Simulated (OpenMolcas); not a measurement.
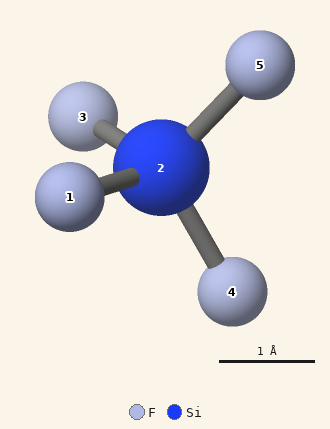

*The structure (ball-and-stick view, seen at a tilt; atoms are numbered from 1 in the order of the input).*

SiF₄: single-point calculation

- system: SiF₄, SMILES F[Si](F)(F)F
- method: TPSS0/ANO-R3, RKS, sfX2C (OpenMolcas 26.06)

The geometry comes from this level: PBE0-D4/def2-TZVP.

The program's output:
```
--- Start Module: gateway ---

                                              &GATEWAY

                       available to each process: 1.9 GB of memory, 1 thread

++    Symmetry information:
      ---------------------

                    Character Table for C1

                             E
                    a        1  x, y, xy, Rz, z, xz, Ry, yz, Rx, I
--

++    Basis set information:
      ----------------------

      Basis set label: F.ANO-R...4S4P2D1F.

      Electronic valence basis set:
      ------------------
      Associated Effective Charge   9.000000 au
      Associated Actual Charge      9.000000 au
      Nuclear Model: Finite nucleus - Gaussian distribution
        Gaussian exponent, Xi/bohr**(-2):  5.35469E+08

      Shell  nPrim  nBasis  Cartesian Spherical Contaminant
         s      13       4        X
         p       8       4        X
         d       4       2                 X
         f       3       1                 X

      Basis set label: SI.ANO-R...6S5P4D2F1G.

      Electronic valence basis set:
      ------------------
      Associated Effective Charge  14.000000 au
      Associated Actual Charge     14.000000 au
      Nuclear Model: Finite nucleus - Gaussian distribution
        Gaussian exponent, Xi/bohr**(-2):  4.34677E+08

      Shell  nPrim  nBasis  Cartesian Spherical Contaminant
         s      16       6        X
         p      11       5        X
         d       7       4                 X
         f       5       2                 X
         g       1       1                 X

      Basis set label: F.ANO-R...4S4P2D1F.

      Electronic valence basis set:
      ------------------
      Associated Effective Charge   9.000000 au
      Associated Actual Charge      9.000000 au
      Nuclear Model: Finite nucleus - Gaussian distribution
        Gaussian exponent, Xi/bohr**(-2):  5.35469E+08

      Shell  nPrim  nBasis  Cartesian Spherical Contaminant
         s      13       4        X
         p       8       4        X
         d       4       2                 X
         f       3       1                 X
--

++    Molecular structure info:
      -------------------------

                    ************************************************
                    **** Cartesian Coordinates / bohr, angstrom ****
                    ************************************************

     Center  Label                x              y              z                     x              y              z
        1      F1               0.270609      -1.496531       2.529323              0.143200      -0.791930       1.338460
        2      SI2              0.000000       0.000000       0.000000              0.000000       0.000000       0.000000
        3      F3              -1.978732       2.162640       0.343458             -1.047100       1.144420       0.181750
        4      F4              -0.901834      -1.828896      -2.133576             -0.477230      -0.967810      -1.129040
        5      F5               2.609957       1.162786      -0.739204              1.381130       0.615320      -0.391170

                    ***************************************
                    *    InterNuclear Distances / bohr    *
                    ***************************************

               1 F1            2 SI2           3 F3            4 F4            5 F5
    1 F1       0.000000
    2 SI2      2.951323        0.000000
    3 F3       4.819448        2.951332        0.000000
    4 F4       4.819514        2.951324        4.819520        0.000000
    5 F5       4.819522        2.951334        4.819537        4.819452        0.000000

                    *******************************************
                    *    InterNuclear Distances / angstrom    *
                    *******************************************

               1 F1            2 SI2           3 F3            4 F4            5 F5
    1 F1       0.000000
    2 SI2      1.561773        0.000000
    3 F3       2.550342        1.561777        0.000000
    4 F4       2.550377        1.561773        2.550380        0.000000
    5 F5       2.550381        1.561779        2.550389        2.550344        0.000000

                    **************************************
                    *    Valence Bond Angles / degree    *
                    **************************************
                          Atom centers                 Phi
                      1 F1       2 SI2      3 F3       109.47
                      1 F1       2 SI2      4 F4       109.47
                      1 F1       2 SI2      5 F5       109.47
                      3 F3       2 SI2      4 F4       109.47
                      3 F3       2 SI2      5 F5       109.47
                      4 F4       2 SI2      5 F5       109.47
--

            Nuclear Potential Energy            271.61093967 au

--- Stop Module: gateway /rc=_RC_ALL_IS_WELL_ ---
--- Module gateway spent 2 seconds ---

--- Start Module: seward ---

                                              &SEWARD

                       available to each process: 1.9 GB of memory, 1 thread

               SEWARD will generate:
                  Multipole Moment integrals up to order  2
                  Kinetic Energy integrals
                  Nuclear Attraction integrals (finite nuclei - Gaussian type)
                  One-Electron Hamiltonian integrals
                  Velocity integrals
                  Relativistic X2C integrals
                  Orbital angular momentum around ( -0.0000  -0.0000  -0.0000 )
                  Velocity quadrupole around ( -0.0000  -0.0000  -0.0000 )
                  Atomic mean-field integrals
                  RI decomposed two-electron repulsion integrals stored Cholesky style
                   - acCD auxiliary basis
                   - CD Threshold:   1.00E-04

                   Integrals are discarded if absolute value <: 1.00E-14
                   Integral cutoff threshold is set to       <: 1.00E-16

            Nuclear Potential Energy            271.61093967 au

      Basis set specifications :
      Symmetry species         a
      Basis functions          196

--- Stop Module: seward /rc=_RC_ALL_IS_WELL_ ---
--- Module seward spent 21 seconds ---

--- Start Module: scf ---

                                                &SCF

                       available to each process: 1.9 GB of memory, 1 thread

++    Input section:
      --------------

      Header of the integral files:

      Cartesian coordinates in angstrom:
      -----------------------------------------------------
      No.  Label        X            Y            Z
      -----------------------------------------------------
       1   F1         0.14320000  -0.79193000   1.33846000
       2   SI2        0.00000000   0.00000000   0.00000000
       3   F3        -1.04710000   1.14442000   0.18175000
       4   F4        -0.47723000  -0.96781000  -1.12904000
       5   F5         1.38113000   0.61532000  -0.39117000
      -----------------------------------------------------
      Nuclear repulsion energy =  271.61093967
--

++    Orbital specifications:
      -----------------------

      Symmetry species               1
                                     a
      Frozen orbitals                0
      Occupied orbitals             25
      Secondary orbitals           171
      Deleted orbitals               0
      Total number of orbitals     196
      Number of basis functions    196
--

      Molecular charge                           0.000

      Numerical integration parameters
      --------------------------------
      Radial quadrature type:                         MHL
      Size of radial grid:                            75
      Lebedev angular grid:                           29
      Angular grid pruned with the crowding factor:  3.00E+00
                                 and fading factor:  6.00E+00
      Screening threshold for integral computation:   1.00E-11
      Radial quadrature accuracy:                     1.00E-25
      Maximum batch size:                             128
      AO values are stored on disk
      The same grid will be used for all iterations.

      DFT functional specifications
      -----------------------------
      Using Libxc version: 6.2.2
      Please cite the following reference:
      S. Lehtola, C. Steigemann, M. J.T. Oliveira, and M. A.L. Marques.,  SoftwareX 7, 1–5 (2018) doi:10.1016/j.softx.2017.11.002

      * TPSS0 with 25% exact exchange

++    Optimization specifications:
      ----------------------------

      SCF Algorithm: LK-RI/DF
      LK screening threshold:                     4.50E-02
      Local-Exchange (LK) algorithm.
       - the density matrix is decomposed
      The actual AO density is used
      Number of density matrices in core                 5
      Maximum number of NDDO SCF iterations            400
      Maximum number of HF SCF iterations              400
      Threshold for SCF energy change             1.00E-05
      Threshold for density matrix                1.00E-02
      Threshold for Fock matrix                   1.00E-02
      Threshold for linear dependence             1.00E-09
      Threshold at which DIIS is turned on        1.50E-01
      Maximum depth in the DIIS procedure                5
      Maximum depth in the BFGS Hessian update          30
      Threshold at which QNR/C2DIIS is turned on  7.50E-02
      Threshold for Norm(delta) (QNR/C2DIIS)      1.00E-01
      All orbitals punched on: SCFORB
--

      Input vectors read from INPORB
      Orbital file label: *Guess orbitals

++ Convergence information
                                   [...]      iterations: Energy and convergence statistics

Iter     Tot. [...]      One-elec.       Two-elec.     Energy      Max Dij or  Max Fij      DNorm      TNorm      AccCon     Time
         Energy          Energy          Energy        Change      Delta Norm                                                in Sec.
   1  -689.619170824 -1545.995604050   584.765493553   0.00E+00    3.77E-01*   1.62E-01*    1.00E+01   2.98E+02   None         4.
   2  -689.706631536 -1546.790569988   585.472998779  -8.75E-02*   1.42E-01*   1.08E-01*    9.43E+00   3.00E+02   EDIIS        4.
   3  -690.197144846 -1551.589024410   589.780939892  -4.91E-01*   2.94E-02*   2.54E-02*    9.54E+00   3.00E+02   c2DIIS       4.
   4  -690.244139996 -1547.874964660   586.019884991  -4.70E-02*   4.16E-02    1.17E-02*    9.52E+00   2.99E+02   QNRc2DIIS    4.
   5  -690.245397345 -1549.798979448   587.942642430  -1.26E-03*   1.88E-02    9.79E-03     9.51E+00   3.00E+02   QNRc2DIIS    4.
   6  -690.246921749 -1548.984653213   587.126791791  -1.52E-03*   4.63E-03    2.77E-03     9.51E+00   2.99E+02   QNRc2DIIS    4.
   7  -690.247017091 -1548.979028663   587.121071899  -9.53E-05*   1.20E-04    1.45E-04     9.51E+00   2.99E+02   QNRc2DIIS    4.
   8  -690.247017152 -1548.979536592   587.121579767  -6.10E-08    2.21E-05    5.77E-05     9.51E+00   2.99E+02   QNRc2DIIS    4.

       Convergence after   8 Iterations
--

 *****************************************************************************************************************************
 *                                             SCF/KS-DFT Program, Final results                                             *
 *                                                       Final Results                                                       *
 *****************************************************************************************************************************

::    Total KS-DFT energy                            -690.2470171522
      One-electron energy                           -1548.9795365915
      Two-electron energy                             587.1215797665
      Nuclear repulsion energy                        271.6109396728
      Kinetic energy (interpolated)                   694.1327655756
      Virial theorem                                    0.9944020098
      Total spin, S(S+1)                                0.0000000000
      Total spin, S                                     0.0000000000
      Max non-diagonal density matrix element           0.0000089226
      Max non-diagonal Fock matrix element              0.0000166863

      No orbitals printed

++    Molecular charges:
      ------------------

      Mulliken charges per centre
      ---------------------------

                F1      SI2     F3      F4      F5
      Total    9.2390 13.0438  9.2390  9.2391  9.2391

      N-E     -0.2390  0.9562 -0.2390 -0.2391 -0.2391

      Total electronic charge=   50.000000

      Total            charge=   -0.000000
--

++    Static properties:
      ------------------

      LoProp Charges per center

                   F1       SI2      F3       F4       F5
      Nuclear      9.0000  14.0000   9.0000   9.0000   9.0000
      Electronic  -9.4164 -12.3344  -9.4164  -9.4164  -9.4164

      Total       -0.4164   1.6656  -0.4164  -0.4164  -0.4164
--

++    Natural Bond Order analysis
      ---------------------------
      Based on LoProp computed density
      -------------------------------------------------------------------------------------
      Atom A       Atom B       Bond Order
      -------------------------------------------------------------------------------------
      NBO located      1.001 non-bonded electrons on atom F1
      NBO located      1.002 non-bonded electrons on atom F1
      NBO located      1.000 non-bonded electrons on atom SI2
      NBO located      0.982 non-bonded electrons on atom SI2
      NBO located      0.995 non-bonded electrons on atom SI2
      NBO located      0.995 non-bonded electrons on atom SI2
      NBO located      0.995 non-bonded electrons on atom SI2
      NBO located      1.001 non-bonded electrons on atom F3
      NBO located      1.003 non-bonded electrons on atom F3
      NBO located      1.001 non-bonded electrons on atom F4
      NBO located      1.013 non-bonded electrons on atom F4
      NBO located      1.001 non-bonded electrons on atom F5
      NBO located      1.009 non-bonded electrons on atom F5
      The remaining   14.004 electrons are to be considered as diffuse
--

++    Molecular properties:
      ---------------------

      Charge (e):
                      =   -0.0000
      Dipole Moment (debye):
      Origin of the operator (angstrom)=   -0.0000   -0.0000   -0.0000
                   X= -2.0365E-04               Y=  1.4911E-05               Z=  2.3599E-04           Total=  3.1207E-04
      Quadrupole Moment (debye*angstrom):
      Origin of the operator (angstrom)=   -0.0000   -0.0000   -0.0000
                  XX= -3.2185E+01              XY= -2.1512E-04              XZ=  1.5771E-04              YY= -3.2185E+01
                  YZ= -1.1823E-04              ZZ= -3.2185E+01
      In traceless form (debye*angstrom)
                  XX= -1.4286E-04              XY= -3.2268E-04              XZ=  2.3657E-04              YY=  2.4919E-04
                  YZ= -1.7735E-04              ZZ= -1.0634E-04
--

--- Stop Module: scf /rc=_RC_ALL_IS_WELL_ ---
--- Module scf spent 36 seconds ---

.##################.
.# Happy landing! #.
.##################.

    Timing: Wall=60.57 User=58.62 System=1.91
```

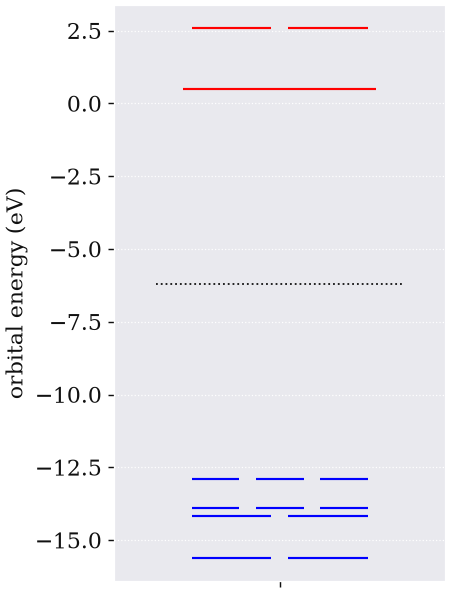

*Orbital energies near the frontier; the dotted line parts filled from empty levels, and levels within 0.02 eV of each other stand side by side.*

Highest filled −12.92 eV, lowest empty 0.51 eV, 13.43 eV apart.

This output came from the following input.

Input file:
```
* F4Si Kohn-Sham DFT

&GATEWAY
 Coord
 5
 bohr
 F      0.27060878    -1.49653081     2.52932283
 Si     0.00000000     0.00000000     0.00000000
 F     -1.97873223     2.16264037     0.34345772
 F     -0.90183400    -1.82889584    -2.13357638
 F      2.60995744     1.16278628    -0.73920417
 Basis
 ANO-R3
 Group
 NoSym
 RICD

&SEWARD

&SCF
 KSDFT
 HYB_MGGA_XC_TPSS0
 Thresholds
 1e-05 0.01 0.01 0.1
 PrOrbitals
 0
```

Launched with:
```bash
export MOLCAS_MEM=1860
pymolcas job.inp > job.log
```

Results in brief:

- outcome: converged
- total energy: −690.247017 hartree
- basis functions: 196
- HOMO: −12.92 eV
- LUMO: 0.51 eV
- dipole moment: 0.00 debye
- hardware: 1 thread of Arm Neoverse V1, 24 GiB of memory available, shared host
- wall time: 61 s
- peak memory: 0.35 GiB

Notes:

These settings are looser than, or depart from, a standard set-up, so the numbers are not reference values for this system.
